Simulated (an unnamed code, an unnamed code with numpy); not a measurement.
# Electron–phonon renormalisation of the gap of GaN, part 4 of 5

Aim: by how much do lattice vibrations shift the gap of GaN at 0 K and on heating? The cell was relaxed beforehand at this level; its volume lies 3.4 % under that of the starting entry.

unnamed code; DFT LDA, scalar-relativistic, plane waves, PAW; PAW set soft_1.

So far, highest frequency (cm⁻¹): step 5 (phonons) 731.

## (8) Displaced supercell, sign -1

The mirror configuration, which cancels the odd orders.

input.yaml reads:

```yaml
crystal:
  lattice:
    - [0.0, 8.9104100564, 8.9104100564]
    - [8.9104100564, 0.0, 8.9104100564]
    - [8.9104100564, 8.9104100564, 0.0]
  atoms:
    - { symbol: Ga, position: [-0.0015205642, -0.0018219172, 0.0024922688] }
    - { symbol: Ga, position: [0.2528979569, -0.0057384149, -0.0021454558] }
    - { symbol: Ga, position: [0.4953765056, 0.0032651078, -0.0012065185] }
    - { symbol: Ga, position: [0.7533040627, -0.007047367, 0.0001044121] }
    - { symbol: Ga, position: [0.0026293426, 0.2490969648, 0.0018604971] }
    - { symbol: Ga, position: [0.2501736962, 0.2494499657, 0.0024587952] }
    - { symbol: Ga, position: [0.5022606003, 0.2483066052, 0.0008407543] }
    - { symbol: Ga, position: [0.7458854513, 0.2602390673, -0.0014162622] }
    - { symbol: Ga, position: [-0.0029233313, 0.5041886111, 0.001332675] }
    - { symbol: Ga, position: [0.2484411943, 0.5017644328, -0.0002151868] }
    - { symbol: Ga, position: [0.4975165467, 0.4977517738, 0.0068270555] }
    - { symbol: Ga, position: [0.7491982607, 0.5001630738, 0.0007839368] }
    - { symbol: Ga, position: [-0.0018865091, 0.7585491896, -0.0007237886] }
    - { symbol: Ga, position: [0.253341178, 0.7515594733, -0.0023586442] }
    - { symbol: Ga, position: [0.4951951334, 0.7491968985, 0.0008808329] }
    - { symbol: Ga, position: [0.7536235127, 0.7472411975, -0.0011816783] }
    - { symbol: Ga, position: [-0.0012339871, -0.0001441331, 0.2528644882] }
    - { symbol: Ga, position: [0.249094499, -0.005213727, 0.2518649759] }
    - { symbol: Ga, position: [0.499055409, -0.0027251173, 0.2514781297] }
    - { symbol: Ga, position: [0.7484902437, -0.0003550463, 0.2516405807] }
    - { symbol: Ga, position: [-0.0002717176, 0.2501727432, 0.2475444736] }
    - { symbol: Ga, position: [0.2518244493, 0.249056508, 0.2505628304] }
    - { symbol: Ga, position: [0.5042818659, 0.2501661594, 0.2464877255] }
    - { symbol: Ga, position: [0.7484399069, 0.2509561055, 0.2509762522] }
    - { symbol: Ga, position: [3.68066e-05, 0.5100270971, 0.2414916858] }
    - { symbol: Ga, position: [0.2484644904, 0.4945142846, 0.2527807487] }
    - { symbol: Ga, position: [0.5021357259, 0.5040087482, 0.2486362962] }
    - { symbol: Ga, position: [0.7465417867, 0.502068256, 0.2522201241] }
    - { symbol: Ga, position: [0.0026748172, 0.7549050916, 0.2505547674] }
    - { symbol: Ga, position: [0.2574780805, 0.7462754468, 0.249743646] }
    - { symbol: Ga, position: [0.5020707899, 0.7493599397, 0.2509716556] }
    - { symbol: Ga, position: [0.7450441206, 0.7560777477, 0.2566160545] }
    - { symbol: Ga, position: [-0.000966223, -0.0014065086, 0.5008593339] }
    - { symbol: Ga, position: [0.2500300072, -0.0008084405, 0.500426423] }
    - { symbol: Ga, position: [0.499680361, 0.0012676556, 0.4987044758] }
    - { symbol: Ga, position: [0.7535714855, -0.0029820089, 0.499269933] }
    - { symbol: Ga, position: [-0.0039670399, 0.2506201053, 0.5011257587] }
    - { symbol: Ga, position: [0.2396774506, 0.2552247921, 0.5048962773] }
    - { symbol: Ga, position: [0.4948590734, 0.2478294876, 0.4972956631] }
    - { symbol: Ga, position: [0.7473170225, 0.2508290554, 0.495346484] }
    - { symbol: Ga, position: [-0.0018239808, 0.5012756439, 0.4975645981] }
    - { symbol: Ga, position: [0.2475668994, 0.5003504085, 0.5032048693] }
    - { symbol: Ga, position: [0.4936743388, 0.4997341886, 0.5026592054] }
    - { symbol: Ga, position: [0.751816692, 0.5034919805, 0.4964162361] }
    - { symbol: Ga, position: [0.006546556, 0.7466992266, 0.5005948712] }
    - { symbol: Ga, position: [0.2521338528, 0.7512374985, 0.4981404159] }
    - { symbol: Ga, position: [0.497714814, 0.7539807998, 0.5017473437] }
    - { symbol: Ga, position: [0.7462554343, 0.751997109, 0.503328831] }
    - { symbol: Ga, position: [-0.0012592297, 0.0059189516, 0.7480671706] }
    - { symbol: Ga, position: [0.2478339241, 0.0007507162, 0.7470169318] }
    - { symbol: Ga, position: [0.5050627807, -0.0041415192, 0.7520485985] }
    - { symbol: Ga, position: [0.7543750808, -0.0021973452, 0.7501180862] }
    - { symbol: Ga, position: [-0.0043386301, 0.2477744429, 0.7544558858] }
    - { symbol: Ga, position: [0.2510571957, 0.2461674017, 0.7480293154] }
    - { symbol: Ga, position: [0.4982202473, 0.2488834489, 0.7497489905] }
    - { symbol: Ga, position: [0.7504666995, 0.2435319621, 0.7517846224] }
    - { symbol: Ga, position: [0.0051076058, 0.4971503439, 0.7459693614] }
    - { symbol: Ga, position: [0.2478168636, 0.4994866197, 0.7513146569] }
    - { symbol: Ga, position: [0.499670126, 0.4998682553, 0.7529934911] }
    - { symbol: Ga, position: [0.7556033193, 0.4938418678, 0.752458517] }
    - { symbol: Ga, position: [0.0047808192, 0.75321893, 0.7469079935] }
    - { symbol: Ga, position: [0.2537843669, 0.7481192698, 0.7465750462] }
    - { symbol: Ga, position: [0.5006611533, 0.747446683, 0.7486669968] }
    - { symbol: Ga, position: [0.7541843425, 0.7513596363, 0.7475771018] }
    - { symbol: "N", position: [0.0599122554, 0.0587057836, 0.0670300674] }
    - { symbol: "N", position: [0.3104007358, 0.0650217942, 0.0568263522] }
    - { symbol: "N", position: [0.5605427413, 0.0619797844, 0.0594768834] }
    - { symbol: "N", position: [0.8157558208, 0.0661440379, 0.0603322406] }
    - { symbol: "N", position: [0.0664252834, 0.3184508943, 0.0569294521] }
    - { symbol: "N", position: [0.319640607, 0.304734606, 0.0712208242] }
    - { symbol: "N", position: [0.5627189377, 0.3066458439, 0.0634126319] }
    - { symbol: "N", position: [0.8052545832, 0.3152656192, 0.061306932] }
    - { symbol: "N", position: [0.0676128869, 0.5601357008, 0.0642162079] }
    - { symbol: "N", position: [0.3082950969, 0.5619459566, 0.0611977647] }
    - { symbol: "N", position: [0.56058845, 0.5618087207, 0.0618003744] }
    - { symbol: "N", position: [0.8147946057, 0.5556192075, 0.0605169747] }
    - { symbol: "N", position: [0.0556676953, 0.8104847238, 0.0660488076] }
    - { symbol: "N", position: [0.3092976818, 0.8131644292, 0.0653308626] }
    - { symbol: "N", position: [0.5686323232, 0.809078773, 0.0592554366] }
    - { symbol: "N", position: [0.8072863812, 0.8055241668, 0.0690970858] }
    - { symbol: "N", position: [0.0554039903, 0.0685359066, 0.3086718848] }
    - { symbol: "N", position: [0.3149146783, 0.055059174, 0.3161849803] }
    - { symbol: "N", position: [0.5619819459, 0.060491436, 0.3151428255] }
    - { symbol: "N", position: [0.8078507929, 0.0672414267, 0.3073198271] }
    - { symbol: "N", position: [0.0716808297, 0.3107080427, 0.307164154] }
    - { symbol: "N", position: [0.3163951968, 0.3125777698, 0.3172383939] }
    - { symbol: "N", position: [0.567847668, 0.3113716662, 0.3062188366] }
    - { symbol: "N", position: [0.8128506214, 0.3215856982, 0.3099047916] }
    - { symbol: "N", position: [0.0638832355, 0.5675483869, 0.3096049075] }
    - { symbol: "N", position: [0.3060231605, 0.5584856597, 0.314514343] }
    - { symbol: "N", position: [0.5621586245, 0.566397667, 0.3101968004] }
    - { symbol: "N", position: [0.8185785407, 0.5638933063, 0.3153781856] }
    - { symbol: "N", position: [0.0716135042, 0.806947448, 0.3182551864] }
    - { symbol: "N", position: [0.3097818841, 0.8120001853, 0.3135785954] }
    - { symbol: "N", position: [0.5591020096, 0.8040810801, 0.3162334165] }
    - { symbol: "N", position: [0.8158037466, 0.8159096038, 0.3080597903] }
    - { symbol: "N", position: [0.0617762887, 0.0706670001, 0.5528109785] }
    - { symbol: "N", position: [0.310590809, 0.0674541534, 0.553569634] }
    - { symbol: "N", position: [0.5605179896, 0.0604900493, 0.5598856302] }
    - { symbol: "N", position: [0.8061123394, 0.0666423713, 0.5579351938] }
    - { symbol: "N", position: [0.0551293243, 0.318685588, 0.5588272629] }
    - { symbol: "N", position: [0.309870034, 0.3073810485, 0.5670081519] }
    - { symbol: "N", position: [0.558668402, 0.30714339, 0.563758494] }
    - { symbol: "N", position: [0.8177102596, 0.3091276379, 0.5567553956] }
    - { symbol: "N", position: [0.0624249456, 0.5613255942, 0.5625137935] }
    - { symbol: "N", position: [0.3183241803, 0.5653810613, 0.561429306] }
    - { symbol: "N", position: [0.5588363276, 0.573180751, 0.5591600243] }
    - { symbol: "N", position: [0.8081376838, 0.5657565393, 0.5687166398] }
    - { symbol: "N", position: [0.0666034313, 0.814315708, 0.5561151761] }
    - { symbol: "N", position: [0.3174272143, 0.8157247273, 0.5599424766] }
    - { symbol: "N", position: [0.5598354267, 0.8062094829, 0.5688199616] }
    - { symbol: "N", position: [0.8225112901, 0.8121479344, 0.5570525853] }
    - { symbol: "N", position: [0.0686612657, 0.0661136702, 0.8065675071] }
    - { symbol: "N", position: [0.3104874501, 0.0595716633, 0.8109795729] }
    - { symbol: "N", position: [0.5659497556, 0.0610994187, 0.811040302] }
    - { symbol: "N", position: [0.8136126924, 0.0637967943, 0.8064070329] }
    - { symbol: "N", position: [0.0701954744, 0.3063506099, 0.8164314712] }
    - { symbol: "N", position: [0.3132459351, 0.3124099091, 0.8136308897] }
    - { symbol: "N", position: [0.5552522144, 0.3133320507, 0.8173112261] }
    - { symbol: "N", position: [0.8110926088, 0.3055601038, 0.8190567168] }
    - { symbol: "N", position: [0.0645780525, 0.5604733944, 0.8069032892] }
    - { symbol: "N", position: [0.3130181945, 0.5612306142, 0.8121625814] }
    - { symbol: "N", position: [0.5621399992, 0.5646530321, 0.8142573126] }
    - { symbol: "N", position: [0.8163794702, 0.5615754065, 0.812904288] }
    - { symbol: "N", position: [0.0690957845, 0.8158690597, 0.8090906845] }
    - { symbol: "N", position: [0.3120174754, 0.8190143463, 0.807925652] }
    - { symbol: "N", position: [0.5652949565, 0.8066357476, 0.8132661983] }
    - { symbol: "N", position: [0.8119206899, 0.814000404, 0.8099152514] }
kpoints:
  mp_grid: { grid: [2, 2, 2] }
hamiltonian:
  xc: lda
  pseudopotentials: { kind: paw, paw: { folder: soft_1 }, xc_functional: pbe }
scf:
  occupations: { method: gaussian, width: 0.01 }
  n_extra_bands: 32
output:
  forces: true
  stress: true
  eigenvalues: true
  eigenstates: { kpoints: [[0.0, 0.0, 0.0], [0.0, 0.0, 0.0]] }
```

The run is started by

```
> dft run input.yaml --threads 4 --pin off --max-ram 10240MiB --backend cpu --events-out ev --progress --plain --runs-dir out
```

Numbers of over 12 decimals in the logs are rounded to 6 here.

The program printed:

```text
[...]
Crystal: 128 atoms, lattice volume = 1414.891 Å³
Basis set: ecut = 420 eV, 27581 PW (Γ)
Bands: 608, of which v1, the nominal top of the filled ones, is band 576 counted from 1 (575 counted from 0)
Symmetry: 1 space group operations
[...]
k-points: 8
[...]
k-point 0: bands = [... 572 lower, 9.4432, 9.8309, 9.8421, 9.8749, 11.7242, 12.9626, 13.0271, 13.0752, ... 28 higher]
  k-point 1: bands = [... 572 lower, 9.6323, 9.6567, 9.6787, 9.7208, 12.7917, 12.8310, 13.6039, 13.6540, ... 28 higher]
  k-point 2: bands = [... 572 lower, 9.6053, 9.6252, 9.7140, 9.7615, 12.7623, 12.8512, 13.6125, 13.6423, ... 28 higher]
  k-point 7: bands = [... 572 lower, 9.6289, 9.6691, 9.7033, 9.7384, 12.7889, 12.8222, 13.6493, 13.6819, ... 28 higher]
[key lines of the parts left out:]
SCF converged after 11 iterations
Free energy (F): -261248.584595 eV
Fermi energy:    10.799555 eV
P = ⅓ Tr σ = 0.9709 GPa (9.709 kbar)
```

Elapsed: 14 min, on 4 threads of Arm Neoverse V1, shared host; peak memory 7 GiB.

This step gave:

| Quantity | Value |
| --- | --- |
| free energy | -261248.5846 eV |
| pressure | 0.9709 GPa |
| energy per atom | -2041.0046 eV |

The run ends at a pressure of 0.97 GPa, with forces up to 2.5 eV/Å.

## (9) The gap's renormalisation

Each thermal configuration displaces all atoms of the supercell along all modes at once, with r.m.s. amplitudes and random signs, and is paired with its mirror image. A pair's edges are averaged and taken against the cell at rest. Only the first pair of displaced runs is shown.

This step: DFT LDA, scalar-relativistic, plane waves, PAW; PAW set soft_1 (unnamed code with numpy post-processing).

This step gave:

```
gap at rest                : 1.961 eV
modes left out             : 0
atoms                      : 128
zero point renormalisation : -86 meV
Fröhlich term left out     : -96.9 meV at 0 K: isotropic Froehlich term of the waves longer than the supercell, not in the shifts above
```

Fixed cell; edges from the mean electrostatic potential; means over the degenerate sets; no Froehlich term for waves longer than the supercell. Renormalisation, by row:

```csv
T (K),pairs of lines,gap shift (meV),standard error (meV),valence edge (meV),conduction edge (meV),potential energy (meV/atom),harmonic value (meV/atom),pressure change (GPa)
0,1,-86,-,43.5,-42.6,39.32,39.27,0.99
```

## (10) Another volume, V/V0 0.985

A slightly different volume, for the modes' and the gap's change with it.

This step: DFT LDA, scalar-relativistic, plane waves, PAW; PAW set soft_1 (unnamed code).

System of this step: GaN. It takes space group F-43m (No. 216, cubic). Conventional cell: a = 4.433 Å, b = 4.433 Å, c = 4.433 Å, α = 90.00°, β = 90.00°, γ = 90.00°. Nearest to Ga lie 4 N at 1.92 Å. Nearest to N lie 4 Ga at 1.92 Å. Farther neighbours and most contacts between anions are not listed.

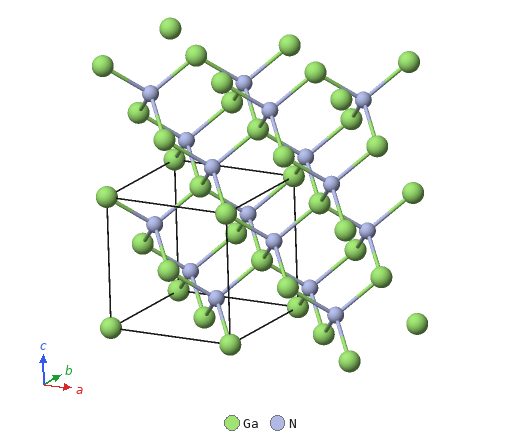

The cell of this step (gallium green, nitrogen light blue). Bonds to atoms that aren't drawn are left out. 2×1×2 conventional cells are drawn. Some periodic images of atoms are drawn too.

input.yaml reads:

```yaml
crystal:
  lattice:
    - [0.0, 2.2164083427, 2.2164083427]
    - [2.2164083427, 0.0, 2.2164083427]
    - [2.2164083427, 2.2164083427, 0.0]
  atoms:
    - { symbol: Ga, position: [0.0, 0.0, 0.0] }
    - { symbol: "N", position: [0.25, 0.25, 0.25] }
kpoints:
  mp_grid: { grid: [12, 12, 12] }
hamiltonian:
  xc: lda
  pseudopotentials: { kind: paw, paw: { folder: soft_1 }, xc_functional: pbe }
scf:
  occupations: { method: fixed }
output:
  forces: true
  stress: true
  eigenvalues: true
```

The program printed:

```text
[...]
Crystal: 2 atoms, lattice volume = 21.776 Å³
Basis set: ecut = 420 eV, 411 PW (Γ)
Bands: 13, of which v1, the nominal top of the filled ones, is band 9 counted from 1 (8 counted from 0)
Symmetry: 24 space group operations
[...]
k-points: 72 of 1728 (time reversal used)
[...]
SCF iter   1: F=—  HF=-4082.749327 eV  |F-HF|=—  |Δ(HF+E_count)|=         —  Δρ=1.09e-1  dr2=2.28e0  ethr=3.10e-3  ⟨swp⟩=4.0  Hψ=4123  notcnv=0  defer=100
[...]
SCF iter   7: F=-4082.084593 eV  HF=-4082.084593 eV  |F-HF|=5.50e-9  |Δ(HF+E_count)|=   2.17e-7  Δρ=1.21e-5  dr2=1.42e-8  ethr=5.56e-10  ⟨swp⟩=6.1  Hψ=4791  notcnv=0
SCF 1 converged in 7 iterations: F = -4082.084593 eV  dr2 = 1.42e-8
[...]
SCF converged after 7 iterations
Free energy (F): -4082.084593 eV
[...]
Internal energy: -4082.084593 eV  (E = F + TS)
E sigma→0 (E₀):  -4082.084593 eV
Fermi energy:    10.045471 eV
[...]
--- Stress (GPa, compression-positive) ---
        3.158802       0.000000      -0.000000
        0.000000       3.158802       0.000000
       -0.000000       0.000000       3.158802
  P = ⅓ Tr σ = 3.1588 GPa (31.588 kbar)
--- Band table (eV; the first three rows and the last of 72) ---
  k-point 0: bands = [... 5 lower, -3.2333, 10.0455, 10.0455, 10.0455, 12.1054, 20.4827, 20.4827, 20.4827]
  k-point 1: bands = [... 5 lower, -3.2345, 9.2412, 9.9639, 9.9639, 12.7192, 20.1122, 20.6083, 20.6083]
  k-point 2: bands = [... 5 lower, -3.2353, 7.7454, 9.7519, 9.7519, 13.6458, 19.4261, 20.8598, 20.8599]
  k-point 71: bands = [... 5 lower, -1.0231, 4.0739, 6.0835, 6.1037, 16.2649, 18.7787, 20.5908, 21.1639]
```

Run time: 0.8 s. Hardware: 4 threads; peak memory 0.29 GiB.

Numbers from this step:

```yaml
free_energy: -4082.0846 eV
pressure: 3.159 GPa
energy_per_atom: -2041.0423 eV
volume_per_atom: 10.89 Å³/atom
gap_on_the_ground_state_mesh: 2.060 eV
direct_gap_on_the_ground_state_mesh: 2.060 eV
```

At this level the gap is 2.06 eV on the k-mesh of the self-consistent run, which can miss the band edges.

## (11) Band edges at this volume, V/V0 0.985

input.yaml, the sections that differ from step 10:

```yaml
scf:
  occupations: { method: gaussian, width: 0.01 }
  n_extra_bands: 8
output:
  eigenvalues: true
  eigenstates: { kpoints: [[0.0, 0.0, 0.0], [0.0, 0.0, 0.0]] }
checkpoint:
  read: start.run
  write: ck
  compress: false
  write_wavefunctions: false
  write_every: 100000
# crystal, kpoints, hamiltonian: as in step 10
```

The program printed:

```text
[...]
Crystal: 2 atoms, lattice volume = 21.776 Å³
Basis set: ecut = 420 eV, 411 PW (Γ)
Bands: 17, of which v1, the nominal top of the filled ones, is band 9 counted from 1 (8 counted from 0)
Symmetry: 24 space group operations
[...]
k-points: 72 of 1728 (time reversal used)
[...]
Stability of the state it starts from, as read at its close in the unpolarized treatment: not read negative (Ritz values of 1 − χ₀K, real part plus size of imaginary part, from 1.0 to 1.1, by its mixing steps under the symmetry group of the SCF that read it)
[...]
SCF iter   6: F=-4082.084593 eV  HF=-4082.084593 eV  |F-HF|=9.09e-13  |Δ(HF+E_count)|=  4.55e-13  Δρ=1.13e-8  dr2=2.06e-14  ethr=1.00e-12  ⟨swp⟩=1.0  Hψ=2736  notcnv=0
SCF 1 converged in 6 iterations: F = -4082.084593 eV  dr2 = 2.06e-14
[...]
SCF converged after 6 iterations
Free energy (F): -4082.084593 eV
[...]
Internal energy: -4082.084593 eV  (E = F + TS)
E sigma→0 (E₀):  -4082.084593 eV
Fermi energy:    11.075431 eV
[...]
--- Band table (eV; the first three rows and the last of 72) ---
  k-point 0: bands = [... 5 lower, -3.2333, 10.0454, 10.0454, 10.0454, 12.1054, 20.4827, 20.4827, 20.4827, ... 4 higher]
  k-point 1: bands = [... 5 lower, -3.2345, 9.2411, 9.9639, 9.9639, 12.7192, 20.1122, 20.6083, 20.6083, ... 4 higher]
  k-point 2: bands = [... 5 lower, -3.2352, 7.7454, 9.7519, 9.7519, 13.6458, 19.4261, 20.8599, 20.8599, ... 4 higher]
  k-point 71: bands = [... 5 lower, -1.0231, 4.0739, 6.0835, 6.1037, 16.2649, 18.7786, 20.5909, 21.1639, ... 4 higher]
```

It took 1.1 s on 4 threads; peak memory 0.3 GiB.

From the run's Fermi level; bands 1 to 9 are filled. Levels at the listed points:

```csv
k1,k2,k3,band 7 (eV),band 8 (eV),band 9 (eV),band 10 (eV),band 11 (eV),band 12 (eV)
0,0,0,-1.03,-1.03,-1.03,1.03,9.407,9.407
0,0,0,-1.03,-1.03,-1.03,1.03,9.407,9.407
```

## (12) Phonons, V/V0 0.985

input.yaml, the sections that differ from step 11:

```yaml
scf:
  occupations: { method: fixed }
output:
  eigenvalues: true
phonons:
  method: dfpt
  qmesh: [4, 4, 4]
  temperatures: { t_max: 1000, t_step: 50 }
  qpath:
    path:
      - [[0.0, 0.0, 0.0], [-0.5, -0.5, 0.0], [-0.375, -0.375, 0.25]]
      - [[-0.375, 0.0, 0.375], [0.0, 0.0, 0.0], [0.0, 0.0, 0.5], [-0.5, -0.25, 0.25], [-0.5, -0.5, 0.0]]
    npoints: 10
# crystal, kpoints, hamiltonian: as in step 11
# checkpoint: removed
```

The program printed:

```text
[...]
Crystal: 2 atoms, lattice volume = 21.776 Å³
Basis set: ecut = 420 eV, 411 PW (Γ), exchange–correlation on 48×48×48 points (8 copies of the dense FFT grid, shifted against one another)
Bands: 13, of which v1, the nominal top of the filled ones, is band 9 counted from 1 (8 counted from 0)
Symmetry: 24 space group operations
k-points: 72 of 1728 (time reversal used)
[...]
optical modes at Γ + LO–TO along q̂ = [0.0000, 1.0000, 0.0000]:
      ω (cm⁻¹)  modes    IR ((D/Å)²/amu)
        565.14      2            27.2446
        744.50      1            13.6223
  optical modes at Γ + LO–TO along q̂ = [0.0000, 0.0000, 1.0000]:
      ω (cm⁻¹)  modes    IR ((D/Å)²/amu)
        565.14      2            27.2446
        744.50      1            13.6223
--- Phonons (arbitrary-q DFPT): 8 irreducible q on the 4×4×4 mesh ---
[...]
interpolated dispersion: 63 rows × 6 modes
[...]
[key lines of the parts left out:]
SCF converged after 9 iterations
Free energy (F): -4082.084594 eV
Fermi energy:    10.045437 eV
```

It took 2.1 min on 4 threads; peak memory 1.6 GiB.

(Part 4 of 5 ends here.)

[Launcher and loader lines and one remark on files are left out of these logs.]

[Logs are printed without paths, hosts, clocks, repeated set-up lines and the standing remarks that a program may print on its own settings, such as how far it seeks lower states.]

[Hosts, paths, dates, database ids (printed as entryN), source tags and the programs' standing remarks are cut or masked in the printed files.]
